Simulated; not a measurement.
# Charge state 0 of Cs_Al in AlN (F-43m), part 2 of 2

Aim: the structure, spin and electronic states of Cs_Al in AlN (F-43m) with charge 0. The model is a cell of 54 host atoms with 1 Al taken out and 1 Cs put in.

Plane-wave PAW DFT, r2SCAN; relaxation and single points of a defect supercell.

So far: Starting point; Geometry, r2SCAN.

## 2. Geometry, r2SCAN (continued)

Level of this step: plane-wave PAW DFT, r2SCAN; relaxation of all atoms of a defect supercell; PAW set soft_1.

Relaxation path:

| step | energy less that of the first step (eV) | largest force component (eV/Å) |
| --- | --- | --- |
| 1 | 0.0000 | 7.9732 |
| 2 | -6.7250 | 4.2809 |
| 3 | -9.9932 | 1.4869 |
| 4 | -10.7030 | 0.2474 |
| 5 | -10.7183 | 0.2397 |
| 6 | -10.7239 | 0.0405 |
| 7 | -10.7090 | 0.4672 |
| 8 | -10.7246 | 0.0119 |

Relaxation step 7 was tried and not accepted.

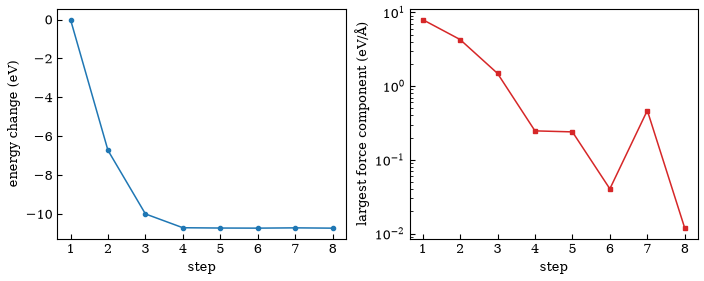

Energy and largest force along the relaxation.

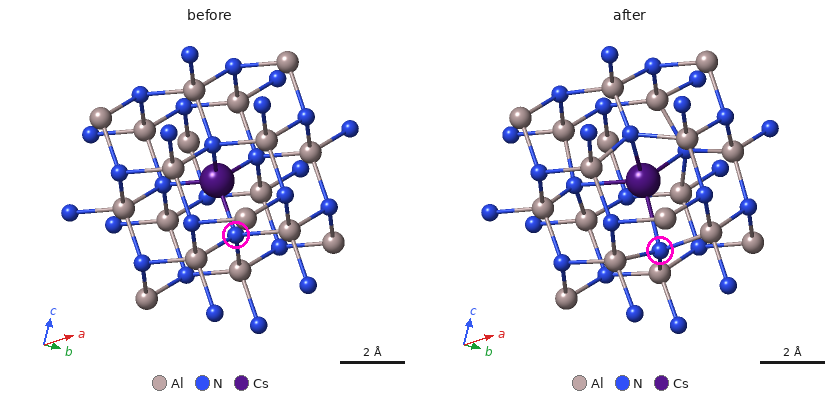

Before and after: the atoms that start within 5 Å of the centre. N34, which moves most, is ringed if it is among them.

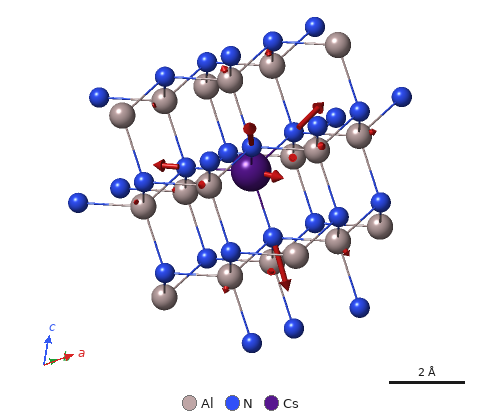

Displacements in the relaxation from the typed sites near the centre, exaggerated, the mean shift taken out; the longest in the cell stands for 0.53 Å.

The atoms that moved most (Å, from the sites as typed, ahead of the random displacement, the mean shift of all atoms taken out):

| atom | dx | dy | dz | length |
| --- | --- | --- | --- | --- |
| N34 | -0.270 | -0.332 | 0.309 | 0.527 |
| N30 | -0.268 | 0.307 | -0.330 | 0.524 |
| N36 | 0.307 | 0.273 | 0.274 | 0.494 |
| N18 | 0.187 | -0.172 | -0.173 | 0.307 |
| Cs35 | -0.182 | 0.116 | 0.119 | 0.246 |
| Al21 | 0.018 | -0.074 | 0.048 | 0.090 |
| Al51 | -0.059 | -0.024 | 0.063 | 0.089 |
| Al25 | 0.018 | 0.047 | -0.074 | 0.089 |

The largest force component ends at 0.0119 eV/Å, within the tolerance of 0.02 eV/Å. The energy fell by 10.72 eV, counted from the randomly displaced start.

Neighbours of Cs35 at the end:

```csv
atom,distance (Å)
N34,2.326
N30,2.326
N36,2.370
N18,2.441
Al51,2.967
Al47,2.968
Al53,3.014
Al33,3.133
Al29,3.134
Al21,3.186
Al25,3.189
```

## 3. Single point on the relaxed structure

Defect states can disperse in a cell of this size, so the energy is taken again at a 2×2×2 shifted mesh, on the relaxed structure. This run also reports how far each state near the gap is spread, and the spin density at the nuclei.

The sampling is now a 2×2×2 shifted mesh.

q0_M2.point/input.yaml reads:

```yaml
crystal:
  checkpoint: "../q0_M2.relax.run"
  host: checkpoint
basis:
  ecutwfc: 500
  xc_grid: 2
hamiltonian:
  xc: r2scan
  pseudopotentials: { kind: paw, paw: { folder: soft_1 } }
kpoints:
  mp_grid: { grid: [2, 2, 2], shift: [0.5, 0.5, 0.5] }
magnetization:
  spin_polarized: true
  initial_magnetization: 2
  spin_locking: { lock_magnetization: hard }
scf:
  occupations: { method: fermi_dirac, width: 0.01 }
  max_iter: 60
output:
  forces: true
  eigenvalues: true
  charged_corrections:
    epsilon: 4.64
    static_epsilon: 8.51
    defect_position: [0.333333, 0.666667, 0.666667]
  eigenstates: { localisation: true }
  populations: true
  efg: {}
  band_densities: [{ bands: [v1, v1] }, { bands: [c1, c1] }]
  write_density: true
  write_potential: true
  volumetric_format: npy
checkpoint:
  read: "../q0_M2.relax.run"
  write: "../q0_M2.point.run"
  compress: false
  write_wavefunctions: false
  write_every: 100000
```

Command:

```
$ dft run input.yaml --threads 4 --pin off --max-ram 7536MiB --backend cpu --events-out ev --progress --plain --runs-dir out
```

Numbers of over 12 decimals in the logs are rounded to 6 here.

The log of the run:

```text
[...]
crystal.checkpoint: the structure is that of <dir>, a `relax` run, at its step 8: its result, under r2scan at a charge of 0 e; 54 atoms read, 0 with a starting moment; crystal.structure_sha256 for this input is
Cs: output.efg is read without spin–orbit coupling, which moves field gradients at and beside such atoms by some per cent and up to a factor of two; PAW files take it under magnetization.noncollinear and magnetization.spin_orbit
[...]
Crystal: 54 atoms, lattice volume = 563.102 Å³
Basis set: ecut = 500 eV, 14331 PW (Γ), exchange–correlation on 144×144×144 points (8 copies of the dense FFT grid, shifted against one another)
Bands: 166, of which v1, the nominal top of the filled ones, is band 111 counted from 1 (110 counted from 0)
Symmetry: 1 space group operations
[...]
k-points: 4 of 8 (time reversal used)
[...]
Stability of the state it starts from, as read at its close in the collinear treatment: not read, because the mixer in use, unlike msr1, does not test its closes by its own steps (another_mixer); its run was given moments
Starting moments: Σ|m| = 2 μB on 54 of 54 sites; this step starts from the density that it was given
[...]
SCF iter  14: F=-30200.398599 eV  HF=-30200.398599 eV  |F-HF|=2.90e-9  |Δ(HF+E_count)|=   5.64e-9  Δρ=1.13e-6 (↑1.01e-6 ↓1.13e-6)  dr2=1.50e-8  dr2_τ=2.07e-10  dr2_m=2.43e-10  M=2.000 μB ∫|m|=2.220 μB  ethr=2.88e-11  ⟨swp⟩=6.5  Hψ=5682  notcnv=0
SCF 1 converged in 14 iterations: F = -30200.398599 eV  dr2 = 1.50e-8
[...]
this state was not tested for a lower state beside it, because the mixer in use, unlike msr1, does not test its closes by its own steps (another_mixer; see scf.mixing.algorithm and scf.lower_state_search)
SCF converged after 14 iterations
Magnetization: 2.0000 μB (112.0000 up, 110.0000 down)
Absolute magnetization: 2.2189 μB (∫|ρ↑−ρ↓|, with the PAW one-centre terms)
[...]
Per-site moments (μB) at R_I (Å): [(7.788083923819236e-6, 0.780914), (-0.000826469, 0.780908), (1.4913429764107701e-5, 0.780908), [... 51 left out ...]
Free energy (F): -30200.398599 eV
[...]
Internal energy: -30200.398599 eV  (E = F + TS)
E sigma→0 (E₀):  -30200.398599 eV
Fermi energy:    9.186702 (↑ 10.165828, ↓ 9.186702) eV
[...]
--- Forces (eV/Å), atoms counted from 1 ---
  atom   1  Al    -0.00176100     0.07038278     0.07270794
  atom   2  N     -0.01527039    -0.03488409    -0.03390228
  [... 2 atoms left out ...]
  atom   5  Al     0.06230802     0.06335382     0.15564852
  [... 7 atoms left out ...]
  atom  13  Al     0.06670298     0.15537321     0.06068279
  [... 3 atoms left out ...]
  atom  17  Al     0.01739215    -0.00410575    -0.00269680
  atom  18  N     -0.09980892    -0.12907246    -0.11821784
  [... 4 atoms left out ...]
  atom  23  Al    -0.09156059     0.33186285    -0.10343826
  [... 6 atoms left out ...]
  atom  30  N     -0.28025447    -0.22468945     0.09303047
  atom  31  Al    -0.08826444    -0.10313749     0.33665177
  [... 2 atoms left out ...]
  atom  34  N     -0.27536269     0.09192783    -0.23196846
  atom  35  Cs     0.34968701     0.17502070     0.17134405
  atom  36  N     -0.19837127    -0.14389150    -0.14426342
  [... 18 atoms left out ...]
  max |Σ_I F_I| component: 2.80e-2 eV/Å
--- PAW observables at the nuclei: V_zz in 10²¹ V/m², potentials from the cell's mean, atoms counted from 1 ---
  [... 8 lines on atoms farther from the defect left out ...]
  atom   5  Al V_zz =    -1.701017   η = 0.9672   by run symmetry: allowed
            electrostatic potential = -1232.069215 V   contact ρ = 10108.369290 e/Å³   contact ρ_s (e/Å³): all electrons +0.004610, valence +0.003593
  [... 14 lines on atoms farther from the defect left out ...]
  atom  13  Al V_zz =    -1.709829   η = 0.9563   by run symmetry: allowed
[...]
atom  17  Al V_zz =    -1.536378   η = 0.8899   by run symmetry: allowed
[...]
atom  18  N  V_zz =    -3.033987   η = 0.0286   by run symmetry: allowed
[...]
atom  23  Al V_zz =    -1.501971   η = 0.5391   by run symmetry: allowed
[...]
atom  30  N  V_zz =    +2.485460   η = 0.0834   by run symmetry: allowed
[...]
atom  31  Al V_zz =    -1.501358   η = 0.5492   by run symmetry: allowed
[...]
atom  34  N  V_zz =    +2.562865   η = 0.0824   by run symmetry: allowed
[...]
atom  35  Cs V_zz =   -18.681585   η = 0.1831   by run symmetry: allowed
[...]
atom  36  N  V_zz =    +3.715750   η = 0.0174   by run symmetry: allowed
[...]
--- Band table (eV; the first three rows and the last of 8) ---
[...]
[... further k-points left out ...]
--- Löwdin populations: 54 sites ---
  site symbol       q [e]    m [muB]
     0     Al      1.8836     0.0002
     1      N      6.0430    -0.0011
  [... 2 atoms left out ...]
     4     Al      1.9119    -0.0007
  [... 7 atoms left out ...]
    12     Al      1.9118    -0.0007
  [... 3 atoms left out ...]
    16     Al      1.9171     0.0007
    17      N      6.1583     0.0632
  [... 4 atoms left out ...]
    22     Al      1.9142    -0.0135
  [... 6 atoms left out ...]
    29      N      5.9966     0.4917
    30     Al      1.9141    -0.0134
  [... 2 atoms left out ...]
    33      N      5.9941     0.4975
    34     Cs      7.4616     0.2055
    35      N      5.9515     0.5622
  [... 18 atoms left out ...]
  spilling = 0.008926 (of n_electrons = 222.000000)
--- Band densities, each state counted as filled ---
  window                                       electrons  max residual (eV)  cut levels
  bands: [v1, v1]                    1.000000 + 1.000000             1.5e-4           0
  bands: [c1, c1]                    1.000000 + 1.000000             1.4e-4           0
```

The job ended after 2.5 min (4 threads of Arm Neoverse V1, shared host; peak memory 3 GiB).

Under r2SCAN at a 2×2×2 shifted mesh the largest force component on this structure is 0.35 eV/Å, so it isn't at rest in these settings.

From eigenstates.tsv, first k-point; energies on the run's zero. The participation number counts the atoms that a state is spread over, of 54; bands count from 0.

```
spin  band  energy (eV)  occupation  participation  largest share on  share
down   104        6.907        1.00           25.0               N20   0.08
down   105        6.965        1.00           21.9               N18   0.12
down   106        7.038        1.00           21.6               N54   0.11
down   107        7.095        1.00           23.0               N20   0.09
down   108        8.140        1.00            6.5               N18   0.27
down   109        8.666        1.00            6.3               N18   0.33
down   110        9.441        0.00            3.6               N36   0.49
down   111        9.680        0.00            5.2               N34   0.29
down   112       12.218        0.00           47.6               Al9   0.03
down   113       12.351        0.00           46.2              Al27   0.04
down   114       12.383        0.00           45.3              Al27   0.04
  up   106        6.920        1.00           23.4               N34   0.09
  up   107        7.005        1.00           26.1               N18   0.11
  up   108        7.007        1.00           18.8               N30   0.12
  up   109        7.898        1.00            4.8               N36   0.41
  up   110        8.332        1.00            5.6               N30   0.27
  up   111        8.421        1.00            3.1               N18   0.55
  up   112       12.189        0.00           48.1               Al9   0.03
  up   113       12.329        0.00           46.6              Al27   0.04
  up   114       12.357        0.00           45.0              Al27   0.04
  up   115       12.449        0.00           50.2                N2   0.03
  up   116       13.006        0.00           44.7              Al27   0.04
```

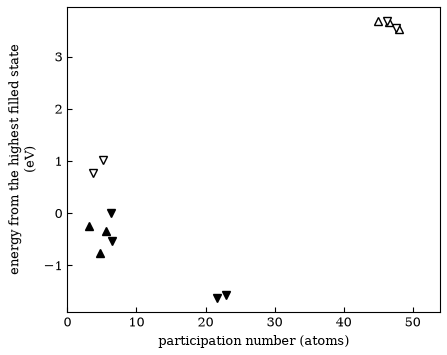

States next to the filling edge at the first k-point: energy against spread. Filled marks are occupied, open marks empty; triangles up and down are the spins.

Under r2SCAN at the first k-point of a 2×2×2 shifted mesh, the highest filled state is spin down, spread over 6 of 54 atoms, and the lowest empty one, 0.77 eV above it, is spin down, spread over 4 of 54 atoms.

Valence electrons by atom (Löwdin), nearest atoms first, with the excess over far atoms of the same element, which can also hold differences between inequivalent host sites (the log counts sites from 0):

```csv
atom,distance from the centre (Å),electrons,excess
Cs35,0.25,7.462,-
N18,2.20,6.158,0.109
N36,2.38,5.952,-0.098
N30,2.41,5.997,-0.053
N34,2.42,5.994,-0.055
Al17,3.10,1.917,0.036
Al13,3.10,1.912,0.031
Al5,3.11,1.912,0.031
```

The largest moments in the atoms' spheres: N36 0.40, N34 0.35, N30 0.35, Cs35 0.16, N20 0.06, N32 0.05 μB.

Contact couplings A = (2/3) μ0 ge μB gN μN ρs / (2S h), for each element's most abundant magnetic isotope:

```
atom  isotope  distance from the centre (Å)  contact spin density (e/Å³)  A (MHz)
 N36      14N                          2.38                        0.547     13.1
 N34      14N                          2.42                        0.483     11.6
 N30      14N                          2.41                        0.478     11.4
Cs35    133Cs                          0.25                        0.196      8.6
Al53     27Al                          3.17                      -0.0979     -8.5
Al51     27Al                          3.18                      -0.0875     -7.6
Al47     27Al                          3.17                      -0.0873     -7.5
Al23     27Al                          3.16                      -0.0637     -5.5
Al31     27Al                          3.16                      -0.0636     -5.5
Al21     27Al                          3.18                      -0.0569     -4.9
```

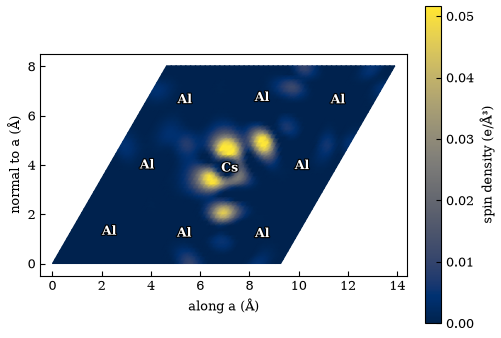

Spin density in the ac plane at fractional y = 0.667, through the centre, with atoms of Al and Cs within 0.45 Å of it.

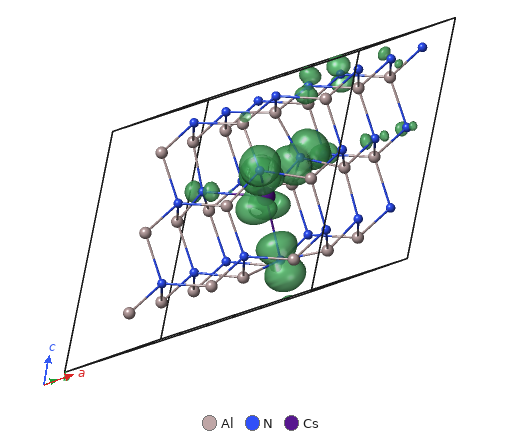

Surface of spin density = 0.034 e/Å³, which holds about 70 % of the integral of its size.

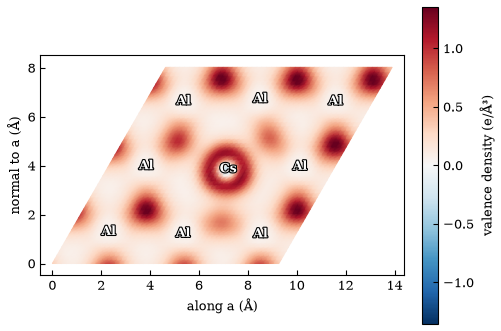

Valence density in the ac plane at fractional y = 0.667, through the centre, with atoms of Al and Cs within 0.45 Å of it. It is the smooth field of the valence electrons, not physical close to the nuclei.

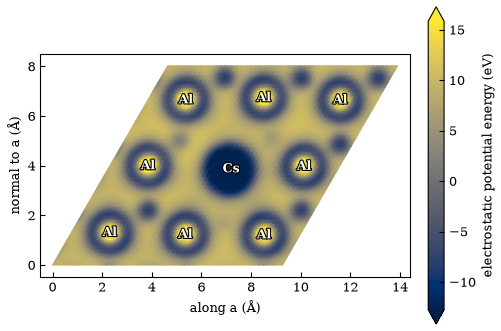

Electrostatic potential energy in the ac plane at fractional y = 0.667, through the centre, with atoms of Al and Cs within 0.45 Å of it. With pseudopotentials it is smooth inside the atoms' cores, unlike the true potential.

From the caveats of place-levels on the r2SCAN run of this state at a 2×2×2 shifted mesh, each cut to its opening words:

- charge 0 (2 μB): its alignment with the host at atomic sites is doubtful: the mean over the far sites moves by +0.3276 eV from their farther parts to their nearer, more than [...]
- charge 0 (2 μB): flagged: stability check not made

## 4. Outcome

* charge: 0
* total moment: 2.00 μB, locked in the input
* energy over the lowest state of this charge, uncorrected: 0.12 eV
* energy gained in the first finished relaxation of this state as set up: 10.72 eV, from the randomly displaced start
* largest displacement from the ideal sites: 0.53 Å
* neighbours of Cs35: N 2.33, N 2.33, N 2.37, N 2.44, Al 2.97, Al 2.97, Al 3.01 Å
* move of Cs35 off its site: 0.25 Å
* highest filled state at the first k-point: spin down, spread over 6 of 54 atoms
* lowest empty state at the first k-point: 0.77 eV above it, spin down, spread over 4 of 54 atoms
* largest moment in an atom's sphere: 0.40 μB on N36

What this shows: At charge 0 the cell relaxes by 10.72 eV from its start (a figure that depends in part on that start) in its first finished relaxation; after the last one (r2SCAN) atoms stand up to 0.53 Å from the ideal sites; at the first k-point the highest filled state is spread over 6 of 54 atoms and the lowest empty one lies 0.77 eV above it. place-levels (r2SCAN) holds charge 0 at 0 μB (lowest) and 2 μB (0.12 eV over the lowest), and puts (+1/0) at 1.50 eV and (0/−1) at 2.39 eV above the valence top, with a gap of 3.92 eV. Another run of this charge, with another spin or start, lies 0.12 eV lower under r2SCAN at a 2×2×2 shifted mesh, a margin that sampling or further relaxation can turn. The energy fell by 10.725 eV from the randomly displaced start; against the sites as typed, N34 ends farthest off, by 0.53 Å, once the mean shift is taken out. Limits: r2SCAN makes the gap too small and tends to spread out bound carriers; spin–orbit coupling, which can matter with heavy atoms, is left out; force components of up to 0.35 eV/Å remain in a run at the final settings.

[Logs are printed without paths, hosts, clocks, repeated set-up lines and the standing remarks that a program may print on its own settings, such as how far it seeks lower states.]

[Hosts, paths, dates, database ids (printed as entryN), source tags and the programs' standing remarks are cut or masked in the printed files.]

[A defect's name tells the site on which it was built; relaxed atoms can leave that site.]

[For some hosts the program warned that the k-mesh of the response run may be too coarse for force constants and the static dielectric constant; such warnings are not shown here.]
